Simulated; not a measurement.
# Charge state −1 of Ti_Si in Si3N4 (P6_3/m), part 2 of 2

Wanted: the geometry of Ti_Si at charge −1 in Si3N4 (P6_3/m), and the states that it brings. We take a cell of 126 host atoms with 1 Si taken out and 1 Ti put in.

Plane-wave PAW DFT, PBEsol; relaxation and single points of a defect supercell at fixed charge in a uniform background.

So far: Set-up; Relaxing the atoms, PBEsol.

## (2) Relaxing the atoms, PBEsol (continued)

Level of this step: plane-wave PAW DFT, PBEsol; relaxation of all atoms of a defect supercell at fixed charge in a uniform background; PAW set soft_1.

Relaxation path:

```tsv
step	energy less that of the first step (eV)	largest force component (eV/Å)
1	0.0000	6.1205
2	-4.2617	3.1982
3	-6.5149	0.4684
4	-6.5063	0.5329
5	-6.5966	0.1428
6	-6.5987	0.0751
7	-6.5995	0.0479
8	-6.6000	0.0181
9	-6.6000	0.0181
```

Relaxation step 4 was tried and not accepted.

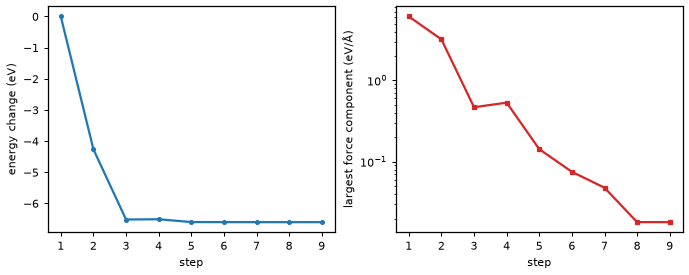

Energy and largest force along the relaxation.

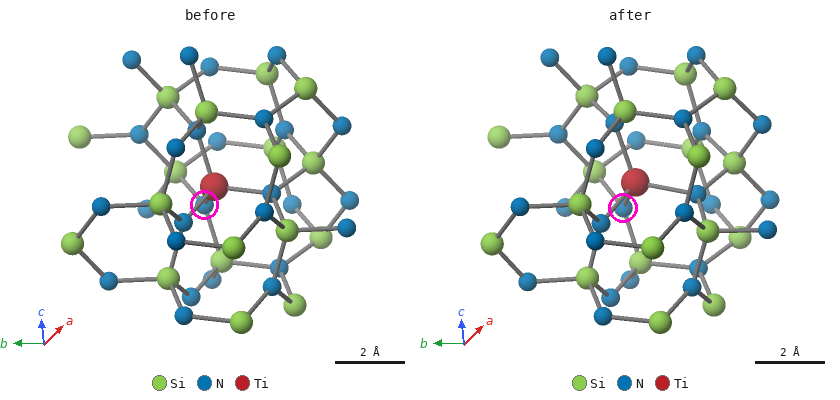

Before and after: the atoms that start within 5 Å of the centre. N71, which moves most, is ringed if it is among them.

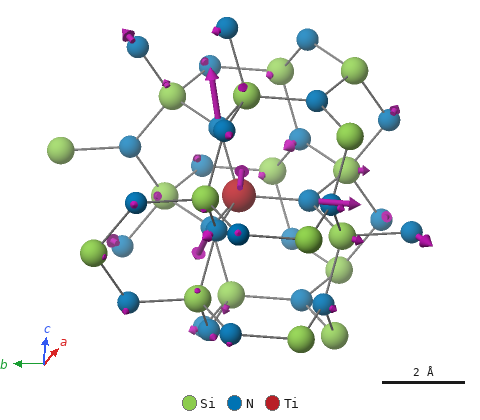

Displacements in the relaxation from the typed sites near the centre, exaggerated, the mean shift taken out; the longest in the cell stands for 0.23 Å.

The atoms that moved most (Å, from the sites as typed, ahead of the random displacement, the mean shift of all atoms taken out):

```tsv
atom	dx	dy	dz	length
N71	0.015	0.104	-0.208	0.233
N113	0.015	0.104	0.208	0.233
Ti44	0.119	0.148	0.000	0.190
N62	0.149	-0.118	0.001	0.190
N76	0.011	-0.100	0.000	0.100
N119	0.003	0.089	0.017	0.091
N35	0.003	0.089	-0.017	0.091
N83	-0.076	-0.023	0.000	0.079
```

The largest force component ends at 0.0181 eV/Å, within the tolerance of 0.02 eV/Å. The energy fell by 6.60 eV, counted from the randomly displaced start.

Neighbours of Ti44 at the end:

```tsv
atom	distance (Å)
N71	1.900
N113	1.900
N62	1.928
N67	1.985
N83	2.844
Si2	2.956
Si86	2.957
Si56	2.958
Si47	2.982
Si89	2.982
```

## (3) Single point on the relaxed structure

Defect states can disperse in a cell of this size, so the energy is taken again at a 2×2×2 shifted mesh, on the relaxed structure. This run also reports how far each state near the gap is spread, and the spin density at the nuclei.

The sampling is now a 2×2×2 shifted mesh.

File qm1_M1.point/input.yaml:

```yaml
crystal:
  checkpoint: "../qm1_M1.relax.run"
  host: checkpoint
total_charge: -1
basis:
  ecutwfc: 420
  xc_grid: 2
hamiltonian:
  xc: pbesol
  pseudopotentials: { kind: paw, paw: { folder: soft_1 }, xc_functional: pbe }
kpoints:
  mp_grid: { grid: [2, 2, 2], shift: [0.5, 0.5, 0.5] }
magnetization:
  spin_polarized: true
  initial_magnetization: 1
  spin_locking: { lock_magnetization: hard }
scf:
  occupations: { method: fermi_dirac, width: 0.01 }
  max_iter: 60
output:
  forces: true
  eigenvalues: true
  charged_corrections:
    epsilon: [4.29, 4.29, 4.37]
    static_epsilon: [8.29, 8.29, 8.25]
    defect_position: [0.352834, 0.473222, 0.583333]
  eigenstates: { localisation: true }
  populations: true
  efg: {}
  band_densities: [{ bands: [v1, v1] }, { bands: [c1, c1] }]
  write_density: true
  write_potential: true
  volumetric_format: npy
  elf: true
checkpoint:
  read: "../qm1_M1.relax.run"
  write: "../qm1_M1.point.run"
  compress: false
  write_wavefunctions: false
  write_every: 100000
```

The run is started by

```sh
$ dft run input.yaml --threads 4 --pin off --max-ram 15073MiB --backend cpu --events-out ev --progress --plain --runs-dir out
```

Numbers of over 12 decimals in the logs are rounded to 6 here.

The log of the run:

```text
[...]
crystal.checkpoint: the structure is that of <dir>, a `relax` run, at its step 9: its result, under pbesol at a charge of -1 e; 126 atoms read, 1 with a starting moment; crystal.structure_sha256 for this input is
[...]
Crystal: 126 atoms, lattice volume = 1318.628 Å³
Basis set: ecut = 420 eV, 25805 PW (Γ), exchange–correlation on 180×180×120 points (8 copies of the dense FFT grid, shifted against one another)
Bands: 419, of which v1, the nominal top of the filled ones, is band 293 counted from 1 (292 counted from 0)
Symmetry: 1 space group operations
[...]
k-points: 4 of 8 (time reversal used)
[...]
Starting moments: Σ|m| = 1 μB on 1 of 126 sites; this step starts from the density that it was given
[...]
SCF iter   5: F=-62805.335508 eV  HF=-62805.335508 eV  |F-HF|=1.67e-8  |Δ(HF+E_count)|=   2.74e-8  Δρ=6.42e-7 (↑6.42e-7 ↓5.92e-7)  dr2=2.00e-8  dr2_m=8.42e-10  M=1.000 μB ∫|m|=1.102 μB  ethr=1.71e-11  ⟨swp⟩=15.0  Hψ=19727  notcnv=0
SCF 1 converged in 5 iterations: F = -62805.335508 eV  dr2 = 2.00e-8
[...]
SCF converged after 5 iterations
Magnetization: 1.0000 μB (293.0000 up, 292.0000 down)
Absolute magnetization: 1.1031 μB (∫|ρ↑−ρ↓|, with the PAW one-centre terms)
[...]
Per-site moments (μB) at R_I (Å): [(7.605709432405469e-5, 0.712528), (0.00484741, 0.688451), (5.477420521145161e-5, 0.711534), [... 123 left out ...]
Free energy (F): -62805.335508 eV
[...]
Internal energy: -62805.335508 eV  (E = F + TS)
E sigma→0 (E₀):  -62805.335508 eV
Fermi energy:    11.645486 (↑ 11.645486, ↓ 10.145747) eV
[...]
--- Forces (eV/Å), atoms counted from 1 ---
  atom   1  Si    -0.00119860    -0.00284736     0.00124113
  atom   2  Si     0.00315596    -0.00076468     0.00359425
  [... 41 atoms left out ...]
  atom  44  Ti     0.01921391    -0.01538431     0.00508561
  [... 7 atoms left out ...]
  atom  52  Si     0.00386880     0.00406314    -0.00106148
  [... 3 atoms left out ...]
  atom  56  Si     0.00276436     0.00973361     0.00050922
  [... 5 atoms left out ...]
  atom  62  N     -0.00945037    -0.00529364    -0.00153261
  [... 4 atoms left out ...]
  atom  67  N     -0.01120918    -0.00305560    -0.00048670
  [... 3 atoms left out ...]
  atom  71  N     -0.00418278     0.00672632    -0.01266937
  [... 11 atoms left out ...]
  atom  83  N     -0.00409495     0.00168545     0.00149425
  [... 2 atoms left out ...]
  atom  86  Si     0.00328048    -0.00031970    -0.00263163
  [... 26 atoms left out ...]
  atom 113  N     -0.00269028     0.00605442     0.00805540
  [... 13 atoms left out ...]
  max |Σ_I F_I| component: 3.14e-5 eV/Å
--- PAW observables at the nuclei: V_zz in 10²¹ V/m², potentials from the cell's mean, atoms counted from 1 ---
  [... 2 lines on atoms farther from the defect left out ...]
  atom   2  Si V_zz =    -1.775150   η = 0.8705   by run symmetry: allowed
            electrostatic potential = -1360.441469 V   contact ρ = 12820.743383 e/Å³   contact ρ_s (e/Å³): all electrons +0.415498, valence +0.421504
  [... 82 lines on atoms farther from the defect left out ...]
  atom  44  Ti V_zz =    +6.385529   η = 0.3861   by run symmetry: allowed
[...]
atom  52  Si V_zz =    -2.307343   η = 0.5497   by run symmetry: allowed
[...]
atom  56  Si V_zz =    -2.269121   η = 0.9668   by run symmetry: allowed
[...]
atom  62  N  V_zz =    +2.803091   η = 0.1861   by run symmetry: allowed
[...]
atom  67  N  V_zz =    +3.107640   η = 0.8657   by run symmetry: allowed
[...]
atom  71  N  V_zz =    +2.820468   η = 0.2843   by run symmetry: allowed
[...]
atom  83  N  V_zz =    -4.187920   η = 0.0539   by run symmetry: allowed
[...]
atom  86  Si V_zz =    -1.779442   η = 0.8648   by run symmetry: allowed
[...]
atom 113  N  V_zz =    +2.818961   η = 0.2827   by run symmetry: allowed
[...]
F Makov-Payne    = n/a  (the rows are of the electrons' constant alone; dft place-levels tells what screens the charge)
[...]
--- Band table (eV; the first three rows and the last of 8) ---
[...]
[... further k-points left out ...]
--- Löwdin populations: 126 sites ---
  site symbol       q [e]    m [muB]
     0     Si      2.6487     0.0003
     1     Si      2.6707     0.0145
  [... 41 atoms left out ...]
    43     Ti     10.9434     0.8115
  [... 7 atoms left out ...]
    51     Si      2.6625     0.0065
  [... 3 atoms left out ...]
    55     Si      2.6704     0.0075
  [... 5 atoms left out ...]
    61      N      5.9056    -0.0081
  [... 4 atoms left out ...]
    66      N      5.9140     0.0072
  [... 3 atoms left out ...]
    70      N      5.8934    -0.0103
  [... 11 atoms left out ...]
    82      N      5.8970    -0.0022
  [... 2 atoms left out ...]
    85     Si      2.6707     0.0144
  [... 26 atoms left out ...]
   112      N      5.8934    -0.0103
  [... 13 atoms left out ...]
  spilling = 0.013920 (of n_electrons = 585.000000)
--- Band densities, each state counted as filled ---
  window                                       electrons  max residual (eV)  cut levels
  bands: [v1, v1]                    1.000000 + 1.000000             2.0e-4           0
  bands: [c1, c1]                    1.000000 + 1.000000             2.0e-4           0
```

Wall time 8.3 min (4 threads of Arm Neoverse V1, shared host); peak memory 10 GiB.

Under PBEsol at a 2×2×2 shifted mesh the largest force component on this structure is 0.02 eV/Å.

From eigenstates.tsv, first k-point; energies on the run's zero. The participation number counts the atoms that a state is spread over, of 126; bands count from 0.

```tsv
spin	band	energy (eV)	occupation	participation	largest share on	share
down	286	7.677	1.00	36.7	N66	0.08
down	287	7.741	1.00	58.4	N23	0.04
down	288	7.800	1.00	32.4	N64	0.09
down	289	7.869	1.00	40.4	N108	0.06
down	290	7.944	1.00	41.5	N62	0.10
down	291	8.018	1.00	19.4	N62	0.13
down	292	12.207	0.00	3.0	Ti44	0.57
down	293	12.374	0.00	5.6	Ti44	0.41
down	294	12.460	0.00	7.7	Ti44	0.34
down	295	12.703	0.00	83.9	Ti44	0.05
down	296	12.785	0.00	19.1	Ti44	0.21
up	287	7.738	1.00	58.3	N23	0.04
up	288	7.797	1.00	31.4	N64	0.09
up	289	7.865	1.00	40.7	N108	0.06
up	290	7.942	1.00	42.9	N62	0.10
up	291	8.014	1.00	19.3	N62	0.14
up	292	11.377	1.00	2.5	Ti44	0.62
up	293	11.915	0.00	2.5	Ti44	0.63
up	294	12.276	0.00	5.7	Ti44	0.40
up	295	12.503	0.00	4.6	Ti44	0.46
up	296	12.689	0.00	77.3	Ti44	0.06
up	297	12.774	0.00	59.0	Ti44	0.10
```

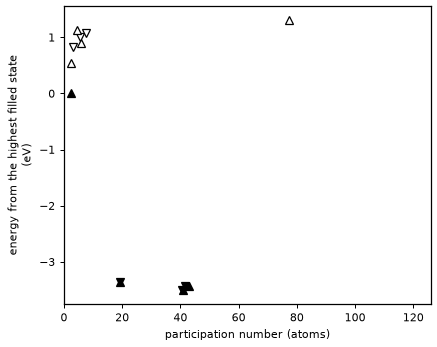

States next to the filling edge at the first k-point: energy against spread. Filled marks are occupied, open marks empty; triangles up and down are the spins.

Under PBEsol at the first k-point of a 2×2×2 shifted mesh, the highest filled state is spin up, spread over 3 of 126 atoms, and the lowest empty one, 0.54 eV above it, is spin up, spread over 2 of 126 atoms.

Löwdin populations of the atoms near the centre, and their excess over far atoms of the same element, which can also hold differences between inequivalent host sites (the log counts sites from 0):

```tsv
atom	distance from the centre (Å)	electrons	excess
Ti44	0.19	10.943	-
N67	1.80	5.914	0.005
N62	1.92	5.906	-0.003
N113	1.97	5.893	-0.015
N71	1.97	5.893	-0.015
Si2	2.95	2.671	0.022
Si86	2.95	2.671	0.022
N83	3.01	5.897	-0.012
```

The largest moments in the atoms' spheres: Ti44 0.49, N77 0.01, Si2 0.00, Si86 0.00, N62 0.00, Si89 0.00 μB.

Isotropic hyperfine couplings from the contact spin densities (Fermi contact term with core polarisation, no dipolar part), the largest:

```tsv
atom	isotope	distance from the centre (Å)	contact spin density (e/Å³)	A (MHz)
Si2	29Si	2.95	0.415	-54.7
Si86	29Si	2.95	0.415	-54.7
Si56	29Si	3.05	0.226	-29.8
Si52	29Si	3.05	0.177	-23.4
Si53	29Si	4.67	0.163	-21.5
Si89	29Si	3.10	0.153	-20.2
Si47	29Si	3.10	0.153	-20.2
Ti44	47Ti	0.19	-0.480	18.0
N77	14N	3.32	0.151	7.2
N62	14N	1.92	-0.0824	-3.9
```

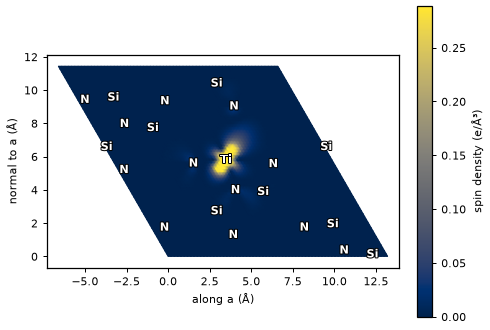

Spin density in the ab plane at fractional z = 0.583, through the centre, with atoms of Si and Ti and N within 0.45 Å of it.

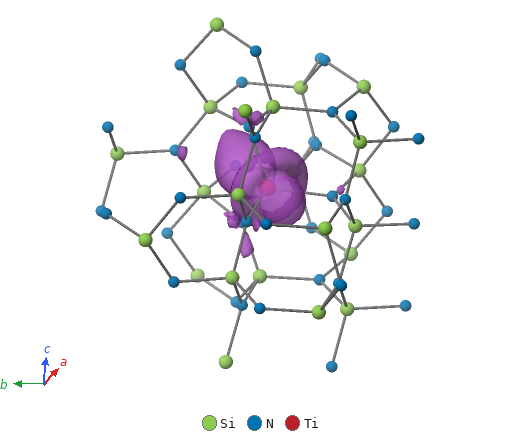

Surface of spin density = 0.017 e/Å³, which holds about 70 % of the integral of its size. Atoms within 5.5 Å of the centre are drawn.

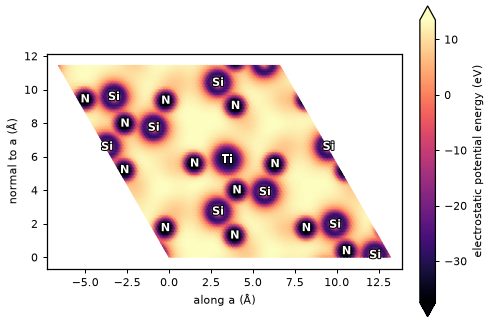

Electrostatic potential energy in the ab plane at fractional z = 0.583, through the centre, with atoms of Si and Ti and N within 0.45 Å of it. With pseudopotentials it is smooth inside the atoms' cores, unlike the true potential.

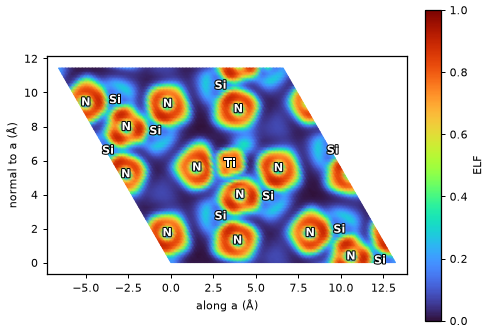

ELF in the ab plane at fractional z = 0.583, through the centre, with atoms of Si and Ti and N within 0.45 Å of it. It is the smooth field of the valence electrons, not physical close to the nuclei.

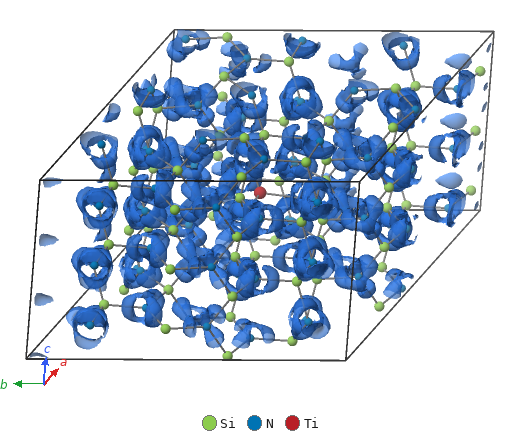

Surface of ELF = 0.82.

From the caveats of place-levels on the PBEsol run of this state at a 2×2×2 shifted mesh, each cut to its opening words:

- charge −1 (1 μB): flagged: stability check not made

## (4) What came out

| Property | Result |
| --- | --- |
| charge | −1 |
| total moment | 1.00 μB, locked in the input |
| energy gained in the first finished relaxation of this state as set up | 6.60 eV, from the randomly displaced start |
| largest displacement from the ideal sites | 0.23 Å |
| neighbours of Ti44 | N 1.90, N 1.90, N 1.93, N 1.98, N 2.84, Si 2.96, Si 2.96, Si 2.96, Si 2.98, Si 2.98 Å |
| correction by place-levels, image charge and alignment (PBEsol) | 0.12 eV |
| move of Ti44 off its site | 0.19 Å |
| highest filled state at the first k-point | spin up, spread over 3 of 126 atoms |
| lowest empty state at the first k-point | 0.54 eV above it, spin up, spread over 2 of 126 atoms |
| largest contact hyperfine coupling | -55 MHz (29Si, Si2) |

**Reading.** At charge −1 the cell relaxes by 6.60 eV from its start (a figure that depends in part on that start) in its first finished relaxation; after the last one (PBEsol) atoms stand up to 0.23 Å from the ideal sites; at the first k-point the highest filled state is spread over 3 of 126 atoms and the lowest empty one lies 0.54 eV above it. place-levels (PBEsol) holds charge −1 at 1 μB, and puts (0/−1) at 3.13 eV above the valence top, with a gap of 4.19 eV. The energy fell by 6.600 eV from the randomly displaced start; against the sites as typed, N71 ends farthest off, by 0.23 Å, once the mean shift is taken out. Against a neutral run at the same places, place-levels reads the difference in charge as narrow (1.06 Å where it is widest against the cell, wide from 1.51 Å); the carrier so read can be that of either run. What this leaves open: the images are only 8.7 Å apart; PBEsol makes the gap too small and tends to spread out bound carriers.

[Logs are printed without paths, hosts, clocks, repeated set-up lines and the standing remarks that a program may print on its own settings, such as how far it seeks lower states.]

[Hosts, paths, dates, database ids (printed as entryN), source tags and the programs' standing remarks are cut or masked in the printed files.]

[A defect's name tells the site on which it was built; relaxed atoms can leave that site.]

[For some hosts the program warned that the k-mesh of the response run may be too coarse for force constants and the static dielectric constant; such warnings are not shown here.]
